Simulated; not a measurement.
# Structure of ZnS₂

ZnS₂, cubic, space group Pa3̄ (No. 205); a = 5.828 Å. This is the relaxed structure, by LDA.

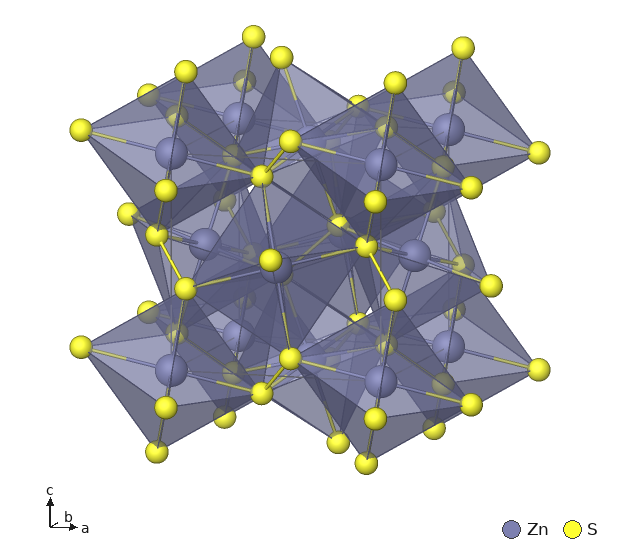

The Zn atoms sit inside the shaded polyhedra. The frame is the conventional cell. Atoms beyond the cell are drawn where they complete the neighbours of those inside.

Each Zn has six S neighbours, 2.47 Å away, at the corners of an octahedron. The ZnS₆ octahedra share corners with one another. Each S is bound to one S and three Zn. Taken together, the bonds run through the whole crystal in three dimensions.

With 4 formula units in a cell of 198.0 Å³ the density is 4.35 g/cm³. Whether ZnS₂ takes this structure at room conditions isn't tested here.

The run (cell relaxation, LDA, ZnS2, 12 atoms, k-mesh 4×4×4, cutoff 420 eV) took 7.1 s on 8 threads of Arm Neoverse V2, shared host.
